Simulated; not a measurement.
# Geometry relaxation of Gd2Cu5Ni5 (part 1 of 3)

- system: Gd2Cu5Ni5 (Pmmm, 12 atoms in the cell)
- method: DFT PBE, scalar-relativistic, plane waves, PAW, spin-polarised

The structure derives from a Materials Project entry. It belongs to a series of runs on one base structure; here: La -> Gd on all its sites, cell and atoms relaxed. Figures and captions count atoms from 1; the log counts them from 0 in places.

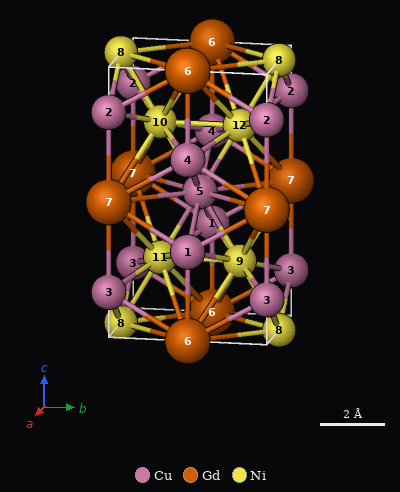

Fig. 1: The input geometry (ball-and-stick view of the cell of the calculation, seen slightly off an axis; atoms are numbered from 1 in the order of the input). An atom can appear more than once, as a periodic image.

**Input**
```yaml
crystal:
  lattice:
    - [3.9507047985, 0.0, 0.0]
    - [0.0, 5.0836640113, 0.0]
    - [0.0, 0.0, 8.7655102778]
  atoms:
    - { symbol: Cu, position: [0.0, 0.5, 0.3294798481] }
    - { symbol: Cu, position: [0.0, 0.0, 0.8329099429] }
    - { symbol: Cu, position: [0.0, 0.0, 0.1670900571] }
    - { symbol: Cu, position: [0.0, 0.5, 0.6705201519] }
    - { symbol: Cu, position: [0.5, 0.5, 0.5] }
    - { symbol: Gd, position: [0.0, 0.5, 0.0], spin: 7.63 }
    - { symbol: Gd, position: [0.0, 0.0, 0.5], spin: 7.63 }
    - { symbol: Ni, position: [0.5, 0.0, 0.0] }
    - { symbol: Ni, position: [0.5, 0.7515018442, 0.2490339457] }
    - { symbol: Ni, position: [0.5, 0.2484981558, 0.7509660543] }
    - { symbol: Ni, position: [0.5, 0.2484981558, 0.2490339457] }
    - { symbol: Ni, position: [0.5, 0.7515018442, 0.7509660543] }
basis:
  ecutwfc: 420
kpoints:
  mp_grid: { grid: [8, 6, 4] }
hamiltonian:
  xc: pbe
scf:
  occupations: { method: gaussian, width: 0.05 }
  lower_state_search: "off"
output:
  forces: true
  stress: true
  eigenvalues: true
  populations: true
  hubbard: { sites: [{ species: Gd, l: f }] }
magnetization:
  spin_polarized: true
relax:
  adjacent_minimum: "off"
  f_tol: 0.01
  max_steps: 50
  cell: { stress_tol: 0.1 }
```

Run on 8 threads of Arm Neoverse V2, 24 GiB of memory available, shared host.

Launched with:
```bash
dft run input.yaml --threads 8 --pin off --max-ram 14336MiB --backend cpu --events-out ev --progress --plain --runs-dir out
```

**The program's output**
```
Gd: projections on atomic orbitals take those of the free atom [Kr 4d10] 4f7 5s2 5p6 5d1 6s2, of charge +0.00 (hamiltonian.pseudopotentials.projection_atoms); the dataset's partial waves leave at most 2.5e-4 of an orbital's norm unspanned inside its sphere
Engine: dft, aarch64-unknown-linux-gnu
Pseudopotentials: kind: paw
Pseudopotential: Cu, paw, valence charge 19, recommended cutoff 420 eV (normal), Cu.paw
Pseudopotential: Gd, paw, valence charge 18, recommended cutoff 420 eV (normal), Gd.paw
Pseudopotential: Ni, paw, valence charge 18, recommended cutoff 420 eV (normal), Ni.paw
Functional definition: PBE
  parameter kappa = 0.804
  parameter beta = 0.06672455060314922
  exchange = pbe_x(kappa = kappa, mu = beta*pi^2/3)
  correlation = pbe_c(beta = beta)
Crystal: 12 atoms, lattice volume = 176.047 Å³
Basis set: ecut = 420 eV, 3453 PW (Γ), exchange–correlation on 54×72×120 points (8 copies of the dense FFT grid, shifted against one another)
Bands: 142, of which v1, the nominal top of the filled ones, is band 111 counted from 1 (110 counted from 0)
Symmetry: 8 space group operations
Space group: Pmmm (ITA 47), of the structure as read, at distance tolerance 5.6e-5 Å
Magnetic group: BNS 47.249 (UNI 347), of the structure as read, at distance tolerance 5.6e-5 Å
k-points: 60 of 192
Non-local potential: Cu, projectors of the file, l = 0: 3, l = 1: 2, l = 2: 3, l = 3: 1
Non-local potential: Gd, projectors of the file, l = 0: 3, l = 1: 2, l = 2: 2, l = 3: 3
Non-local potential: Ni, projectors of the file, l = 0: 3, l = 1: 2, l = 2: 3, l = 3: 1
PAW form: soft (Blöchl's): semilocal exchange-correlation on the pseudo side does not see the compensation charge
PAW one-centre angular grid: Cu, 590 points (default); XC on 64 Gauss nodes
PAW one-centre angular grid: Gd, 590 points (default); XC on 64 Gauss nodes
PAW one-centre angular grid: Ni, 590 points (default); XC on 64 Gauss nodes
Initial density: superposition of atomic densities (chi_scale 0.1, normalization cell, long waves kept (reshape's long-wave potential 0.00 eV rms))
Starting moments: Σ|m| = 15.26 μB on 2 of 12 sites
Initial wavefunctions: pseudopotential atomic-orbital guess
Functional: x = pbe(κ = 0.804, μ = 0.2195149727645171), c = pbe(β = 0.06672455060314922)
SCF iter   1: F=—  HF=-81058.707882 eV  |F-HF|=—  |Δ(HF+E_count)|=         —  Δρ=7.18e-1 (↑5.34e-1 ↓7.18e-1)  dr2=2.70e3  dr2_m=5.96e1  M=2.339 μB ∫|m|=2.900 μB  β_m=0.02  ethr=3.10e-3  ⟨swp⟩=4.8  Hψ=52685  notcnv=0  defer=486
Mixer restart at iter 1: flushing history
preconditioner: auto → Kerker (q_TF=auto, 2.834 Å⁻¹)  [metal: Δε(μ)=0.001 eV  Ē_g=8.292 eV  σ=0.050 eV  W_gap=0.01  n_scr=60 (ndim 8)  ℏωp=32.8 eV  f_vac=0.000  D(μ)=17.14/eV (n_scr^D=228)]
spin=Collinear: Kerker preconditioning applied to the charge; magnetization (m = ρ↑ − ρ↓) channel mixes plain (no charge-response kernel on spin).
SCF iter   2: F=—  HF=-81010.107840 eV  |F-HF|=—  |Δ(HF+E_count)|=    4.86e1  Δρ=3.61e-1 (↑3.48e-1 ↓3.61e-1)  dr2=8.97e2  dr2_m=5.84e0  M=9.787 μB ∫|m|=10.096 μB  β_m=0.06  ethr=3.10e-3  ⟨swp⟩=3.0  Hψ=27051  notcnv=0  defer=2409
Mixer restart at iter 2: flushing history
SCF iter   3: F=—  HF=-80996.042794 eV  |F-HF|=—  |Δ(HF+E_count)|=    1.41e1  Δρ=1.98e-1 (↑1.51e-1 ↓1.98e-1)  dr2=6.76e1  dr2_m=3.44e1  M=14.532 μB ∫|m|=15.603 μB  β_m=0.15  ethr=3.10e-3  ⟨swp⟩=3.1  Hψ=35934  notcnv=0  defer=2055
Mixer restart at iter 3: flushing history
SCF iter   4: F=—  HF=-80993.790498 eV  |F-HF|=—  |Δ(HF+E_count)|=    2.25e0  Δρ=1.70e-1 (↑1.23e-1 ↓1.70e-1)  dr2=4.27e1  dr2_m=2.62e1  M=14.511 μB ∫|m|=15.477 μB  β_m=0.24  ethr=3.10e-3  ⟨swp⟩=2.1  Hψ=21333  notcnv=0  defer=2150
Mixer restart at iter 4: flushing history
SCF iter   5: F=—  HF=-80991.312170 eV  |F-HF|=—  |Δ(HF+E_count)|=    2.48e0  Δρ=1.33e-1 (↑9.07e-2 ↓1.33e-1)  dr2=2.33e1  dr2_m=1.63e1  M=14.489 μB ∫|m|=15.283 μB  β_m=0.41  ethr=3.10e-3  ⟨swp⟩=2.6  Hψ=23745  notcnv=0  defer=2150
Mixer restart at iter 5: flushing history
SCF iter   6: F=—  HF=-80988.623762 eV  |F-HF|=—  |Δ(HF+E_count)|=    2.69e0  Δρ=8.61e-2 (↑5.41e-2 ↓8.61e-2)  dr2=1.10e1  dr2_m=6.42e0  M=14.417 μB ∫|m|=14.975 μB  β_m=0.78  ethr=3.10e-3  ⟨swp⟩=2.5  Hψ=30337  notcnv=0  defer=2174
Mixer restart at iter 6: flushing history
SCF iter   7: F=—  HF=-80986.524985 eV  |F-HF|=—  |Δ(HF+E_count)|=    2.10e0  Δρ=3.15e-2 (↑1.96e-2 ↓3.15e-2)  dr2=4.84e0  dr2_m=4.20e-1  M=14.227 μB ∫|m|=14.457 μB  β_m=0.30  ethr=3.10e-3  ⟨swp⟩=2.6  Hψ=26200  notcnv=0  defer=2178
Mixer restart at iter 7: flushing history
spin-set hold released at iteration 7 (site moments contracting): the magnetisation degrees of freedom join the quasi-Newton model from the next iteration; the mixer history was flushed
SCF iter   8: F=—  HF=-80989.297078 eV  |F-HF|=—  |Δ(HF+E_count)|=    2.77e0  Δρ=2.29e-2 (↑1.45e-2 ↓2.29e-2)  dr2=2.95e0  dr2_m=2.51e-1  M=14.259 μB ∫|m|=14.453 μB  β_m=0.65  ethr=2.19e-3  ⟨swp⟩=2.1  Hψ=24360  notcnv=0  defer=2173
SCF iter   9: F=—  HF=-80993.442567 eV  |F-HF|=—  |Δ(HF+E_count)|=    4.15e0  Δρ=6.27e-2 (↑6.27e-2 ↓6.25e-2)  dr2=2.04e1  dr2_m=2.45e-2  M=14.180 μB ∫|m|=14.326 μB  β_m=0.47  ethr=1.34e-3  ⟨swp⟩=3.5  Hψ=27763  notcnv=0  defer=2164
SCF iter  10: F=—  HF=-80992.173004 eV  |F-HF|=—  |Δ(HF+E_count)|=    1.27e0  Δρ=9.98e-3 (↑9.16e-3 ↓9.98e-3)  dr2=7.43e-1  dr2_m=1.94e-3  M=14.249 μB ∫|m|=14.413 μB  β_m=0.57  ethr=1.34e-3  ⟨swp⟩=2.9  Hψ=25868  notcnv=0  defer=2155
SCF iter  11: F=—  HF=-80992.253489 eV  |F-HF|=—  |Δ(HF+E_count)|=   8.05e-2  Δρ=1.78e-2 (↑1.78e-2 ↓1.72e-2)  dr2=1.79e0  dr2_m=6.40e-4  M=14.206 μB ∫|m|=14.346 μB  β_m=0.45  ethr=3.36e-4  ⟨swp⟩=2.8  Hψ=27209  notcnv=0  defer=2169
SCF iter  12: F=—  HF=-80992.172766 eV  |F-HF|=—  |Δ(HF+E_count)|=   8.07e-2  Δρ=8.81e-3 (↑8.81e-3 ↓8.64e-3)  dr2=4.67e-1  dr2_m=1.85e-4  M=14.193 μB ∫|m|=14.341 μB  β_m=0.38  ethr=3.36e-4  ⟨swp⟩=2.7  Hψ=23268  notcnv=0  defer=2180
SCF iter  13: F=—  HF=-80992.140448 eV  |F-HF|=—  |Δ(HF+E_count)|=   3.23e-2  Δρ=2.64e-3 (↑2.59e-3 ↓2.64e-3)  dr2=4.72e-2  dr2_m=2.64e-4  M=14.194 μB ∫|m|=14.325 μB  β_m=0.35  ethr=2.11e-4  ⟨swp⟩=2.1  Hψ=20767  notcnv=0  defer=2179
SCF iter  14: F=—  HF=-80992.138635 eV  |F-HF|=—  |Δ(HF+E_count)|=   1.81e-3  Δρ=1.31e-3 (↑1.31e-3 ↓1.18e-3)  dr2=1.29e-2  dr2_m=1.76e-4  M=14.197 μB ∫|m|=14.323 μB  β_m=0.50  ethr=2.14e-5  ⟨swp⟩=2.0  Hψ=26167  notcnv=0  defer=2178
SCF iter  15: F=—  HF=-80992.142746 eV  |F-HF|=—  |Δ(HF+E_count)|=   4.11e-3  Δρ=9.85e-4 (↑9.85e-4 ↓8.16e-4)  dr2=8.09e-3  dr2_m=1.36e-4  M=14.197 μB ∫|m|=14.311 μB  β_m=0.49  ethr=5.83e-6  ⟨swp⟩=2.0  Hψ=25279  notcnv=0  defer=2174
SCF iter  16: F=—  HF=-80992.142904 eV  |F-HF|=—  |Δ(HF+E_count)|=   1.58e-4  Δρ=6.53e-4 (↑6.53e-4 ↓6.48e-4)  dr2=3.21e-3  dr2_m=8.04e-5  M=14.198 μB ∫|m|=14.302 μB  β_m=0.44  ethr=3.66e-6  ⟨swp⟩=2.0  Hψ=22095  notcnv=0  defer=2174
SCF iter  17: F=—  HF=-80992.142429 eV  |F-HF|=—  |Δ(HF+E_count)|=   4.75e-4  Δρ=3.62e-4 (↑3.62e-4 ↓3.42e-4)  dr2=7.50e-4  dr2_m=3.59e-5  M=14.202 μB ∫|m|=14.301 μB  β_m=0.48  ethr=1.45e-6  ⟨swp⟩=2.0  Hψ=24113  notcnv=0  defer=2174
SCF iter  18: F=—  HF=-80992.142604 eV  |F-HF|=—  |Δ(HF+E_count)|=   1.75e-4  Δρ=4.67e-4 (↑4.67e-4 ↓2.30e-4)  dr2=9.17e-4  dr2_m=2.71e-5  M=14.203 μB ∫|m|=14.297 μB  β_m=0.40  ethr=3.39e-7  ⟨swp⟩=2.0  Hψ=24098  notcnv=0  defer=2174
SCF iter  19: F=—  HF=-80992.142610 eV  |F-HF|=—  |Δ(HF+E_count)|=   6.55e-6  Δρ=4.41e-4 (↑2.56e-4 ↓4.41e-4)  dr2=6.95e-4  dr2_m=1.70e-5  M=14.204 μB ∫|m|=14.293 μB  β_m=0.32  ethr=3.39e-7  ⟨swp⟩=2.0  Hψ=19899  notcnv=0  defer=2174
SCF iter  20: F=—  HF=-80992.142577 eV  |F-HF|=—  |Δ(HF+E_count)|=   3.30e-5  Δρ=1.92e-4 (↑1.20e-4 ↓1.92e-4)  dr2=1.23e-4  dr2_m=1.09e-5  M=14.206 μB ∫|m|=14.294 μB  β_m=0.36  ethr=3.15e-7  ⟨swp⟩=1.6  Hψ=15566  notcnv=0  defer=2170
SCF iter  21: F=—  HF=-80992.142566 eV  |F-HF|=—  |Δ(HF+E_count)|=   1.08e-5  Δρ=2.01e-4 (↑1.93e-4 ↓2.01e-4)  dr2=2.13e-4  dr2_m=7.33e-6  M=14.207 μB ∫|m|=14.294 μB  β_m=0.28  ethr=5.55e-8  ⟨swp⟩=2.0  Hψ=21497  notcnv=0  defer=2170
SCF iter  22: F=—  HF=-80992.142563 eV  |F-HF|=—  |Δ(HF+E_count)|=   2.87e-6  Δρ=8.03e-5 (↑8.03e-5 ↓7.71e-5)  dr2=1.91e-5  dr2_m=5.83e-6  M=14.208 μB ∫|m|=14.294 μB  β_m=0.45  ethr=5.55e-8  ⟨swp⟩=2.0  Hψ=16719  notcnv=0  defer=2170
SCF iter  23: F=—  HF=-80992.142587 eV  |F-HF|=—  |Δ(HF+E_count)|=   2.38e-5  Δρ=8.33e-5 (↑8.33e-5 ↓5.56e-5)  dr2=1.87e-5  dr2_m=2.01e-6  M=14.210 μB ∫|m|=14.294 μB  β_m=0.43  ethr=8.63e-9  ⟨swp⟩=2.0  Hψ=26261  notcnv=0  defer=2170
SCF iter  24: F=—  HF=-80992.142586 eV  |F-HF|=—  |Δ(HF+E_count)|=   1.35e-6  Δρ=4.31e-5 (↑3.47e-5 ↓4.31e-5)  dr2=8.09e-6  dr2_m=4.03e-7  M=14.212 μB ∫|m|=14.294 μB  β_m=0.44  ethr=8.46e-9  ⟨swp⟩=2.0  Hψ=27558  notcnv=0  defer=2170
SCF iter  25: F=—  HF=-80992.142586 eV  |F-HF|=—  |Δ(HF+E_count)|=   2.30e-7  Δρ=3.49e-5 (↑2.42e-5 ↓3.49e-5)  dr2=4.15e-6  dr2_m=1.58e-7  M=14.212 μB ∫|m|=14.294 μB  β_m=0.39  ethr=3.66e-9  ⟨swp⟩=2.0  Hψ=22904  notcnv=0  defer=2170
SCF iter  26: F=—  HF=-80992.142586 eV  |F-HF|=—  |Δ(HF+E_count)|=   1.70e-7  Δρ=1.93e-5 (↑1.14e-5 ↓1.93e-5)  dr2=1.52e-6  dr2_m=7.23e-8  M=14.212 μB ∫|m|=14.294 μB  β_m=0.37  ethr=1.88e-9  ⟨swp⟩=2.0  Hψ=22597  notcnv=0  defer=2170
SCF iter  27: F=—  HF=-80992.142586 eV  |F-HF|=—  |Δ(HF+E_count)|=   9.03e-8  Δρ=1.01e-5 (↑4.37e-6 ↓1.01e-5)  dr2=4.03e-7  dr2_m=4.11e-8  M=14.213 μB ∫|m|=14.294 μB  β_m=0.69  ethr=6.86e-10  ⟨swp⟩=2.0  Hψ=20801  notcnv=0  defer=2170
SCF iter  28: F=—  HF=-80992.142586 eV  |F-HF|=—  |Δ(HF+E_count)|=   1.03e-7  Δρ=1.15e-5 (↑5.58e-6 ↓1.15e-5)  dr2=4.78e-7  dr2_m=2.77e-8  M=14.213 μB ∫|m|=14.294 μB  β_m=0.84  ethr=1.82e-10  ⟨swp⟩=2.0  Hψ=21293  notcnv=0  defer=2170
SCF iter  29: F=—  HF=-80992.142586 eV  |F-HF|=—  |Δ(HF+E_count)|=   2.46e-8  Δρ=9.25e-6 (↑9.25e-6 ↓9.15e-6)  dr2=4.63e-7  dr2_m=1.34e-9  M=14.213 μB ∫|m|=14.294 μB  β_m=0.68  ethr=1.82e-10  ⟨swp⟩=2.0  Hψ=23422  notcnv=0  defer=2170
SCF iter  30: F=—  HF=-80992.142586 eV  |F-HF|=—  |Δ(HF+E_count)|=   1.72e-9  Δρ=1.13e-5 (↑1.13e-5 ↓1.04e-5)  dr2=6.66e-7  dr2_m=4.14e-10  M=14.213 μB ∫|m|=14.294 μB  β_m=0.45  ethr=1.82e-10  ⟨swp⟩=2.0  Hψ=21446  notcnv=0  defer=2170
iter 31 did not close the SCF: its close was put off until two iterations running show no level that it waits for move by more than its bar (scf_convergence_deferred on its scf_iter line)
SCF iter  31: F=-80992.142586 eV  HF=-80992.142586 eV  |F-HF|=6.29e-8  |Δ(HF+E_count)|=   3.78e-8  Δρ=3.39e-6 (↑3.39e-6 ↓3.16e-6)  dr2=6.88e-8  dr2_m=2.19e-10  M=14.213 μB ∫|m|=14.294 μB  β_m=0.51  ethr=4.52e-11  ⟨swp⟩=9.8  Hψ=74016  notcnv=0
iter 32 did not close the SCF: its close was put off until two iterations running show no level that it waits for move by more than its bar (scf_convergence_deferred on its scf_iter line)
SCF iter  32: F=-80992.142586 eV  HF=-80992.142586 eV  |F-HF|=8.38e-9  |Δ(HF+E_count)|=   2.42e-9  Δρ=1.34e-6 (↑1.34e-6 ↓1.15e-6)  dr2=1.11e-8  dr2_m=1.92e-10  M=14.213 μB ∫|m|=14.294 μB  β_m=0.74  ethr=3.11e-11  ⟨swp⟩=2.0  Hψ=42283  notcnv=0
SCF iter  33: F=-80992.142586 eV  HF=-80992.142586 eV  |F-HF|=1.21e-8  |Δ(HF+E_count)|=   1.40e-9  Δρ=1.46e-6 (↑1.46e-6 ↓1.43e-6)  dr2=1.08e-8  dr2_m=7.38e-11  M=14.213 μB ∫|m|=14.294 μB  ethr=5.03e-12  ⟨swp⟩=1.3  Hψ=45566  notcnv=0
SCF 1 converged in 33 iterations: F = -80992.142586 eV  dr2 = 1.08e-8
  greatest PAW one-centre occupation: 1.001 electrons in one spin orbital (limit 2), on the Ni atom at site 9 (counted from 0), in its partial waves of l = 1
relax step   1: F+E_penalty+E_count = -80992.14258601 eV  Δ(F+E_penalty+E_count) = +0.000e0 eV  max|allowed force component| = 1.582e-2 eV/Å  Δτ_max = 0.0000 Å  P = -2.209 GPa  Ω = 176.047 Å³  (33 SCF iters, dr2 threshold 1.00e-7 eV, accepted)
Crystal: 12 atoms, lattice volume = 173.106 Å³
Basis set: ecut = 420 eV, 3377 PW (Γ), exchange–correlation on 54×72×120 points (8 copies of the dense FFT grid, shifted against one another)
Initial density: handed on by an earlier stage of this run
Starting moments: Σ|m| = 15.26 μB on 2 of 12 sites; this step starts from the density that it was given
Initial wavefunctions: those handed on with the density
iter 1 solved again at ethr=4.01e-5 eV; its pass at ethr=3.10e-3 eV (dr2=8.86e-2 eV) is discarded
```

Timing: the PBE cell relaxation behind this (12 atoms in its input) took 3.7 min of wall time on 8 threads of Arm Neoverse V2. The machine was shared with other jobs. The program was a development build.
